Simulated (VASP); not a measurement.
# BN (Qingsongite): structure and properties in VASP, part 3 of 5

How well does SCAN reproduce what experiment finds for BN (Qingsongite)? The cell is relaxed first, and properties follow on it. The start is a cell from a database of measured crystal structures.

VASP 6.6.1, plane waves and PAW; the level of theory is named at each step.

So far, gap on the k-mesh (eV): step 2 (relaxing cell and atoms (SCAN)) 5.08; step 5 (total and projected DOS (SCAN)) 4.97.

**6. Zone-centre phonons (SCAN)**

Level of this step: SCAN; plane waves and PAW (B, N) (VASP).

Zone-centre modes test whether the atoms sit at a minimum within this cell. IBRION = 6 takes the force constants from differences of forces between displaced cells, so the forces must be tight.

Input file INCAR:

```
SYSTEM = BN
PREC = Accurate
ENCUT = 520
EDIFF = 1E-08
NELM = 100
ISMEAR = 0
SIGMA = 0.05
LREAL = .FALSE.
ALGO = Normal
METAGGA = SCAN
LASPH = .TRUE.
NBANDS = 10
LORBIT = 11
LWAVE = .FALSE.
LCHARG = .FALSE.
KPAR = 2
IBRION = 6
NFREE = 2
POTIM = 0.015
ISIF = 2
NSW = 1
```

Input file POSCAR:

```
BN
1.0
    0.0000000000      1.8031657440      1.8031657440
    1.8031657440      0.0000000000      1.8031657440
    1.8031657440      1.8031657440      0.0000000000
B N
1 1
Direct
    0.0000000000      0.0000000000      0.0000000000
    0.2500000000      0.2500000000      0.2500000000
```

Input file KPOINTS:

```
Automatic mesh
0
Gamma
11 11 11
0 0 0
```

Potentials, in the order of the species: B and N (PBE family, release 64).

Started as:

```bash
$ mpirun -np 2 vasp_std
```

Output:

```text
[... set-up lines as in an earlier step ...]
 entering main loop
       N       E                     dE             d eps       ncg     rms          rms(c)
DAV:   1     0.727640675830E+01    0.72764E+01   -0.51668E+03  1128   0.812E+02
[... 3 cycles as in an earlier step ...]
DAV:   5    -0.230080831945E+02   -0.69226E-06   -0.69227E-06  1296   0.271E-02    0.663E+00
[... 6 cycles as in an earlier step ...]
DAV:  12    -0.195429630474E+02    0.98152E-07   -0.16181E-06  1258   0.140E-02    0.161E-03
DAV:  13    -0.195429625955E+02    0.45197E-06   -0.24465E-07  1236   0.387E-03    0.113E-03
DAV:  14    -0.195429627809E+02   -0.18545E-06   -0.21392E-08   728   0.120E-03    0.203E-04
DAV:  15    -0.195429628552E+02   -0.74308E-07   -0.11942E-09   626   0.343E-04    0.807E-05
DAV:  16    -0.195429628675E+02   -0.12232E-07   -0.70711E-11   608   0.963E-05    0.177E-05
DAV:  17    -0.195429628708E+02   -0.32946E-08   -0.11111E-11   606   0.283E-05
   1 F= -.19542963E+02 E0= -.19542963E+02  d E =-.147362E-11
 Found     2 degrees of freedom:
 Finite differences POTIM= 0.01500 DOF=   2
 bond charge predicted
       N       E                     dE             d eps       ncg     rms          rms(c)
DAV:   1    -0.195400383376E+02    0.29245E-02   -0.16780E-01  4366   0.328E+00    0.101E-01
DAV:   2    -0.195402495666E+02   -0.21123E-03   -0.13245E-03  4916   0.401E-01    0.603E-02
DAV:   3    -0.195402555514E+02   -0.59847E-05   -0.96622E-05  4702   0.945E-02    0.828E-03
DAV:   4    -0.195402570888E+02   -0.15374E-05   -0.56514E-06  4908   0.264E-02    0.355E-03
DAV:   5    -0.195402576267E+02   -0.53788E-06   -0.89798E-07  4610   0.949E-03    0.707E-04
DAV:   6    -0.195402576912E+02   -0.64493E-07   -0.50846E-08  5016   0.233E-03    0.314E-04
DAV:   7    -0.195402576979E+02   -0.67625E-08   -0.16882E-08  4498   0.133E-03
   2 F= -.19540258E+02 E0= -.19540258E+02  d E =-.301122E-16
[...]
3 F= -.19540258E+02 E0= -.19540258E+02  d E =-.300457E-16
[...]
4 F= -.19540275E+02 E0= -.19540275E+02  d E =-.229968E-16
 Finite differences progress:
  Degree of freedom:   2/  2
  Displacement:        1/  2
  Total:               3/  4
 bond charge predicted
       N       E                     dE             d eps       ncg     rms          rms(c)
DAV:   1    -0.195377415166E+02    0.25337E-02   -0.24118E+00  4332   0.119E+01    0.328E-01
DAV:   2    -0.195406912794E+02   -0.29498E-02   -0.16250E-02  4808   0.141E+00    0.194E-01
DAV:   3    -0.195402676014E+02    0.42368E-03   -0.25670E-03  4774   0.439E-01    0.407E-02
DAV:   4    -0.195402770028E+02   -0.94014E-05   -0.13819E-04  4816   0.127E-01    0.324E-02
DAV:   5    -0.195402748766E+02    0.21262E-05   -0.13922E-05  4664   0.363E-02    0.790E-03
DAV:   6    -0.195402750868E+02   -0.21024E-06   -0.25434E-06  4752   0.169E-02    0.239E-03
DAV:   7    -0.195402754969E+02   -0.41014E-06   -0.80803E-08  4864   0.259E-03    0.119E-03
DAV:   8    -0.195402756484E+02   -0.15146E-06   -0.88940E-09  2600   0.882E-04    0.217E-04
DAV:   9    -0.195402756827E+02   -0.34307E-07   -0.15233E-09  2358   0.396E-04    0.757E-05
DAV:  10    -0.195402756680E+02    0.14732E-07   -0.91424E-11  2326   0.102E-04    0.104E-05
DAV:  11    -0.195402756682E+02   -0.22339E-09   -0.49666E-12  2310   0.244E-05
   5 F= -.19540276E+02 E0= -.19540276E+02  d E =-.230034E-16
 Finite differences progress:
  Degree of freedom:   2/  2
  Displacement:        2/  2
  Total:               4/  4
```

Wall time 72 s (2 MPI ranks of Intel Xeon 6975P-C (Granite Rapids), shared host); peak memory 0.31 GiB.

Parts of OUTCAR (step 6):

```text
   NELECT =       8.0000    total number of electrons

 E-fermi :   7.6909

 k-point     1 :       0.0000    0.0000    0.0000
  band No.  band energies     occupation
      1     -14.1146      2.00000
      2       7.1505      2.00000
      3       7.2944      2.00000
      4       7.4285      2.00000
      5      16.7109      0.00000
      6      16.8110      0.00000
      7      16.9286      0.00000
      8      18.4451      0.00000
      9      33.5393      0.00000
    ...

  Total        0.0135339      0.0148849      0.0148849      0.0000000      0.0142904      0.0000000
  in kB        1.8492607      2.0338589      2.0338589      0.0000000      1.9526189      0.0000000
  external PRESSURE =       1.9723261 kB  Pullay stress =       0.0000000 kB

 POSITION                                       TOTAL-FORCE (eV/Angst)
 -----------------------------------------------------------------------------------
      0.00000      0.00000      0.00000        -0.365408      0.000000      0.000000
      0.88658      0.90158      0.90158         0.365408      0.000000      0.000000
 -----------------------------------------------------------------------------------
    total drift:                               -0.012006      0.000003      0.000003

  FREE ENERGIE OF THE ION-ELECTRON SYSTEM (eV)
  ---------------------------------------------------
  free  energy   TOTEN  =       -19.5402756682 eV

  energy  without entropy=      -19.5402756682  energy(sigma->0) =      -19.54027567

 Eigenvectors and eigenvalues of the dynamical matrix
 ----------------------------------------------------

   1 f  =   31.237931 THz   196.273710 2PiTHz 1041.985225 cm-1   129.189645 meV
             X         Y         Z           dx          dy          dz
      0.000000  0.000000  0.000000     0.751147    0.000000    0.000000
      0.901583  0.901583  0.901583    -0.660135    0.000000    0.000000

   2 f  =   31.237931 THz   196.273710 2PiTHz 1041.985225 cm-1   129.189645 meV
             X         Y         Z           dx          dy          dz
      0.000000  0.000000  0.000000    -0.000000   -0.690153   -0.296498
      0.901583  0.901583  0.901583    -0.000000    0.606531    0.260572

   3 f  =   31.237931 THz   196.273710 2PiTHz 1041.985225 cm-1   129.189645 meV
             X         Y         Z           dx          dy          dz
      0.000000  0.000000  0.000000     0.000000   -0.296498    0.690153
      0.901583  0.901583  0.901583     0.000000    0.260572   -0.606531

   4 f/i=    0.001921 THz     0.012071 2PiTHz    0.064083 cm-1     0.007945 meV
             X         Y         Z           dx          dy          dz
      0.000000  0.000000  0.000000     0.362092   -0.432738    0.342643
      0.901583  0.901583  0.901583     0.412014   -0.492400    0.389884

   5 f/i=    0.001921 THz     0.012071 2PiTHz    0.064083 cm-1     0.007945 meV
             X         Y         Z           dx          dy          dz
      0.000000  0.000000  0.000000    -0.498170   -0.079749    0.425728
      0.901583  0.901583  0.901583    -0.566853   -0.090744    0.484423

   6 f/i=    0.001921 THz     0.012071 2PiTHz    0.064083 cm-1     0.007945 meV
             X         Y         Z           dx          dy          dz
      0.000000  0.000000  0.000000    -0.237684   -0.492093   -0.370309
      0.901583  0.901583  0.901583    -0.270453   -0.559938   -0.421364

 ELASTIC MODULI CONTR FROM IONIC RELAXATION (kBar)
 Direction    XX          YY          ZZ          XY          YZ          ZX
 --------------------------------------------------------------------------------
 XX          -0.0000     -0.0000     -0.0000      0.0000      0.0000      0.0000
 YY          -0.0000     -0.0000     -0.0000      0.0000      0.0000      0.0000
 ZZ          -0.0000     -0.0000     -0.0000      0.0000      0.0000      0.0000
 XY           0.0000      0.0000      0.0000     -4.8198      0.0000      0.0000
 YZ           0.0000      0.0000      0.0000      0.0000     -4.8198      0.0000
 ZX           0.0000      0.0000      0.0000      0.0000      0.0000     -4.8198
 --------------------------------------------------------------------------------

[... 8 parts as in an earlier step ...]

[... 9 further parts left out ...]
```

CONTCAR:

```
BN
   1.00000000000000
     0.0000000000000000    1.8031657440000000    1.8031657440000000
     1.8031657440000000    0.0000000000000000    1.8031657440000000
     1.8031657440000000    1.8031657440000000    0.0000000000000000
  B               N
     1     1
Direct
     0.0000000000000000    0.0000000000000000    0.0000000000000000
     0.2541593514212190    0.2458406485787809    0.2458406485787809
```

The last energy, forces, stress and levels in OUTCAR belong to the last displaced cell, not to the cell of POSCAR.

Numbers from this step:

```yaml
bands: 10
irreducible_k_points: 56
pressure_of_the_cell: 0.1349 GPa
largest_force_of_the_cell: 0 eV/Å
```

Transverse limit, no LO-TO splitting. Modes at Γ, with each element's share of the kinetic energy:

```
mode  frequency (cm⁻¹)  symmetry  B %  N %
   1              -0.1  acoustic   44   56
   2              -0.1  acoustic   44   56
   3              -0.1  acoustic   44   56
   4            1042.0        T2   56   44
   5            1042.0        T2   56   44
   6            1042.0        T2   56   44
```

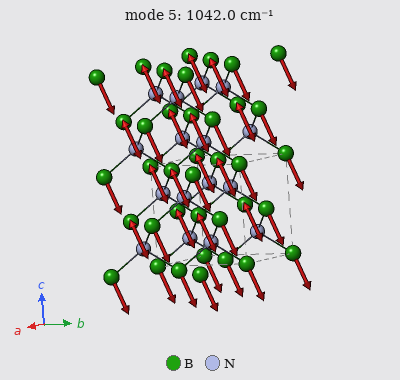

Displacement patterns of mode 5 at Γ; arrows are exaggerated. Bonds to atoms that aren't drawn are left out. 2×1×2 conventional cells are drawn. Some periodic images of atoms are drawn too.

The three acoustic modes lie within 0.1 cm⁻¹ of zero, and all others are real. By the characters of their eigenvectors the optical modes sort into (cm⁻¹) Raman active: T2 1042; infrared active: T2 1042.

**7. Volume scan with SCAN, volume scale 0.94**

An equation of state needs energies on both sides of the minimum, all on one mesh and cutoff.

INCAR: that of step 6 with these lines changed.

```diff
@@ -3,3 +3,3 @@
 ENCUT = 520
-EDIFF = 1E-08
+EDIFF = 1E-06
 NELM = 100
@@ -16,6 +16,2 @@
 KPAR = 2
-IBRION = 6
-NFREE = 2
-POTIM = 0.015
 ISIF = 2
-NSW = 1
```

Input file POSCAR:

```
BN
1.0
    0.0000000000      1.7663561145      1.7663561145
    1.7663561145      0.0000000000      1.7663561145
    1.7663561145      1.7663561145      0.0000000000
B N
1 1
Direct
    0.0000000000      0.0000000000      0.0000000000
    0.2500000000      0.2500000000      0.2500000000
```

KPOINTS is that of step 6.

Started as:

```bash
$ mpirun -np 2 vasp_std
```

Output:

```text
[... set-up lines as in an earlier step ...]
 entering main loop
       N       E                     dE             d eps       ncg     rms          rms(c)
DAV:   1     0.597955104103E+01    0.59796E+01   -0.52979E+03  1144   0.816E+02
DAV:   2    -0.225933936771E+02   -0.28573E+02   -0.28021E+02  1352   0.181E+02
DAV:   3    -0.230255931846E+02   -0.43220E+00   -0.43181E+00  1336   0.199E+01
DAV:   4    -0.230260554304E+02   -0.46225E-03   -0.46223E-03  1226   0.699E-01
DAV:   5    -0.230260558537E+02   -0.42323E-06   -0.42322E-06  1294   0.219E-02    0.700E+00
DAV:   6    -0.194046984363E+02    0.36214E+01   -0.20929E+00  1126   0.974E+00    0.386E+00
DAV:   7    -0.194656244501E+02   -0.60926E-01   -0.37643E-01  1194   0.528E+00    0.204E+00
DAV:   8    -0.194836313306E+02   -0.18007E-01   -0.61578E-02  1186   0.202E+00    0.195E-01
DAV:   9    -0.194834650415E+02    0.16629E-03   -0.43137E-03  1374   0.532E-01    0.114E-01
DAV:  10    -0.194835593622E+02   -0.94321E-04   -0.33982E-04  1222   0.174E-01    0.305E-02
DAV:  11    -0.194835504332E+02    0.89291E-05   -0.40754E-05  1268   0.528E-02    0.896E-03
DAV:  12    -0.194835518529E+02   -0.14197E-05   -0.93764E-07   714   0.110E-02    0.150E-03
DAV:  13    -0.194835519222E+02   -0.69345E-07   -0.79501E-08   622   0.301E-03
   1 F= -.19483552E+02 E0= -.19483552E+02  d E =-.271790E-11
```

The job ended after 7.8 s (2 MPI ranks; peak memory 0.22 GiB; 14 s of CPU time).

From OUTCAR (step 7):

```text
   ENCUT  =  520.0 eV  38.22 Ry    6.18 a.u.   4.64  4.64  4.64*2*pi/ulx,y,z

   NELECT =       8.0000    total number of electrons

 E-fermi :   8.2832

 k-point     1 :       0.0000    0.0000    0.0000
  band No.  band energies     occupation
      1     -14.0693      2.00000
      2       8.0772      2.00000
      3       8.0772      2.00000
      4       8.0772      2.00000
      5      17.9088      0.00000
      6      17.9088      0.00000
      7      17.9088      0.00000
      8      20.3258      0.00000
      9      35.5807      0.00000
    ...

  Total        1.8884140      1.8884140      1.8884140     -0.0000000      0.0000000      0.0000000
  in kB      274.5004071    274.5004071    274.5004071     -0.0000000      0.0000000      0.0000000
  external PRESSURE =     274.5004071 kB  Pullay stress =       0.0000000 kB

 POSITION                                       TOTAL-FORCE (eV/Angst)
 -----------------------------------------------------------------------------------
      0.00000      0.00000      0.00000        -0.000000     -0.000000     -0.000000
      0.88318      0.88318      0.88318         0.000000      0.000000      0.000000
 -----------------------------------------------------------------------------------
    total drift:                               -0.000001     -0.000001     -0.000000

  FREE ENERGIE OF THE ION-ELECTRON SYSTEM (eV)
  ---------------------------------------------------
  free  energy   TOTEN  =       -19.4835519222 eV

  energy  without entropy=      -19.4835519222  energy(sigma->0) =      -19.48355192

[... 4 parts as in an earlier step ...]

[... 12 further parts left out ...]
```

The scan keeps the cell's shape and the fractional positions fixed.

Numbers from this step:

| Item | Value |
| --- | --- |
| free energy (TOTEN) | -19.48 eV |
| Fermi energy | 8.283 eV |
| pressure | 27.45 GPa |
| conduction bottom at k | 0.4545, 0.4545, 0 |
| gap on the k-mesh | 5.163 eV |
| least direct gap on the k-mesh | 9.832 eV |

The pressure here is 27.45 GPa.

**8. Volume scan with SCAN, volume scale 0.96**

INCAR is that of step 7.

Input file POSCAR:

```
BN
1.0
    0.0000000000      1.7787956519      1.7787956519
    1.7787956519      0.0000000000      1.7787956519
    1.7787956519      1.7787956519      0.0000000000
B N
1 1
Direct
    0.0000000000      0.0000000000      0.0000000000
    0.2500000000      0.2500000000      0.2500000000
```

KPOINTS is that of step 7.

Started as:

```bash
$ mpirun -np 2 vasp_std
```

Output:

```text
[... set-up lines as in an earlier step ...]
 entering main loop
       N       E                     dE             d eps       ncg     rms          rms(c)
DAV:   1     0.621553420860E+01    0.62155E+01   -0.51626E+03  1160   0.824E+02
DAV:   2    -0.225429545611E+02   -0.28758E+02   -0.27804E+02  1370   0.175E+02
DAV:   3    -0.230312446988E+02   -0.48829E+00   -0.48707E+00  1310   0.200E+01
DAV:   4    -0.230319102167E+02   -0.66552E-03   -0.66549E-03  1244   0.788E-01
DAV:   5    -0.230319108050E+02   -0.58836E-06   -0.58885E-06  1274   0.247E-02    0.687E+00
DAV:   6    -0.194360951548E+02    0.35958E+01   -0.21041E+00  1120   0.968E+00    0.377E+00
DAV:   7    -0.194988767072E+02   -0.62782E-01   -0.35899E-01  1166   0.513E+00    0.201E+00
DAV:   8    -0.195171114879E+02   -0.18235E-01   -0.63200E-02  1176   0.201E+00    0.197E-01
DAV:   9    -0.195168135360E+02    0.29795E-03   -0.51649E-03  1382   0.563E-01    0.114E-01
DAV:  10    -0.195169070422E+02   -0.93506E-04   -0.37869E-04  1222   0.184E-01    0.327E-02
DAV:  11    -0.195168959101E+02    0.11132E-04   -0.48489E-05  1264   0.557E-02    0.891E-03
DAV:  12    -0.195168968389E+02   -0.92871E-06   -0.10883E-06   788   0.117E-02
   1 F= -.19516897E+02 E0= -.19516897E+02  d E =-.311725E-23
```

It took 7.8 s on 2 MPI ranks; peak memory 0.22 GiB.

From OUTCAR (step 8):

```text
   ENCUT  =  520.0 eV  38.22 Ry    6.18 a.u.   4.68  4.68  4.68*2*pi/ulx,y,z

   NELECT =       8.0000    total number of electrons

 E-fermi :   8.1395

 k-point     1 :       0.0000    0.0000    0.0000
  band No.  band energies     occupation
      1     -14.0850      2.00000
      2       7.8061      2.00000
      3       7.8061      2.00000
      4       7.8061      2.00000
      5      17.5324      0.00000
      6      17.5324      0.00000
      7      17.5324      0.00000
      8      19.6766      0.00000
      9      34.8781      0.00000
    ...

  Total        1.2287256      1.2287256      1.2287256      0.0000000      0.0000000     -0.0000000
  in kB      174.8869189    174.8869189    174.8869189      0.0000000      0.0000000     -0.0000000
  external PRESSURE =     174.8869189 kB  Pullay stress =       0.0000000 kB

 POSITION                                       TOTAL-FORCE (eV/Angst)
 -----------------------------------------------------------------------------------
      0.00000      0.00000      0.00000        -0.000000     -0.000000      0.000000
      0.88940      0.88940      0.88940         0.000000      0.000000      0.000000
 -----------------------------------------------------------------------------------
    total drift:                               -0.000000     -0.000000     -0.000000

  FREE ENERGIE OF THE ION-ELECTRON SYSTEM (eV)
  ---------------------------------------------------
  free  energy   TOTEN  =       -19.5168968389 eV

  energy  without entropy=      -19.5168968389  energy(sigma->0) =      -19.51689684

[... 4 parts as in an earlier step ...]

[... 12 further parts left out ...]
```

Numbers from this step:

```
electronic steps               : 12
free energy (TOTEN)            : -19.52 eV
Fermi energy                   : 8.139 eV
pressure                       : 17.49 GPa
gap on the k-mesh              : 5.134 eV
least direct gap on the k-mesh : 9.726 eV
```

The pressure falls from 27.45 to 17.49 GPa.

The run ends at a pressure of 17.49 GPa.

**9. Volume scan with SCAN, volume scale 0.98**

INCAR is that of step 8.

Input file POSCAR:

```
BN
1.0
    0.0000000000      1.7910635958      1.7910635958
    1.7910635958      0.0000000000      1.7910635958
    1.7910635958      1.7910635958      0.0000000000
B N
1 1
Direct
    0.0000000000      0.0000000000      0.0000000000
    0.2500000000      0.2500000000      0.2500000000
```

KPOINTS is that of step 8.

Started as:

```bash
$ mpirun -np 2 vasp_std
```

Output:

```text
[... set-up lines as in an earlier step ...]
 entering main loop
       N       E                     dE             d eps       ncg     rms          rms(c)
DAV:   1     0.784982351102E+01    0.78498E+01   -0.53553E+03  1138   0.828E+02
DAV:   2    -0.224992506573E+02   -0.30349E+02   -0.29820E+02  1390   0.180E+02
DAV:   3    -0.230250239285E+02   -0.52577E+00   -0.52501E+00  1320   0.216E+01
DAV:   4    -0.230256805181E+02   -0.65659E-03   -0.65658E-03  1240   0.827E-01
[...]
DAV:  10    -0.195363068406E+02   -0.95051E-04   -0.41579E-04  1224   0.194E-01    0.356E-02
DAV:  11    -0.195362929791E+02    0.13861E-04   -0.58833E-05  1268   0.589E-02    0.872E-03
DAV:  12    -0.195362933020E+02   -0.32293E-06   -0.13432E-06  1012   0.128E-02
   1 F= -.19536293E+02 E0= -.19536293E+02  d E =-.124384E-16
```

Elapsed: 8 s, on 2 MPI ranks; peak memory 0.22 GiB; 14 s of CPU time.

OUTCAR, selected parts (step 9):

```text
  Total        0.6031838      0.6031838      0.6031838      0.0000000      0.0000000      0.0000000
  in kB       84.1002467     84.1002467     84.1002467      0.0000000      0.0000000      0.0000000
  external PRESSURE =      84.1002467 kB  Pullay stress =       0.0000000 kB

 POSITION                                       TOTAL-FORCE (eV/Angst)
 -----------------------------------------------------------------------------------
      0.00000      0.00000      0.00000         0.000000      0.000000      0.000000
      0.89553      0.89553      0.89553        -0.000000     -0.000000     -0.000000
 -----------------------------------------------------------------------------------
    total drift:                               -0.000000     -0.000000     -0.000000

  FREE ENERGIE OF THE ION-ELECTRON SYSTEM (eV)
  ---------------------------------------------------
  free  energy   TOTEN  =       -19.5362933020 eV

  energy  without entropy=      -19.5362933020  energy(sigma->0) =      -19.53629330

[... 1 part as in an earlier step ...]

[... 2 further parts left out ...]
[key lines of the parts left out:]
E-fermi :   7.8145
```

The pressure falls from 17.49 to 8.41 GPa.

The run ends at a pressure of 8.41 GPa.

(Continued in part 4 of 5.)

[Lines on the potential files, build, host, timing and source positions are cut from VASP's logs without a mark.]

[Logs are printed without paths, hosts, clocks, repeated set-up lines and the standing remarks that a program may print on its own settings, such as how far it seeks lower states.]

[Hosts, paths, dates, database ids (printed as entryN), source tags and the programs' standing remarks are cut or masked in the printed files.]

[A measured line is paired with the nearest computed mode of its activity, which favours agreement.]

[In band tables of VASP the shares of atoms and orbitals are scaled to a sum of 1 inside the atoms' spheres.]
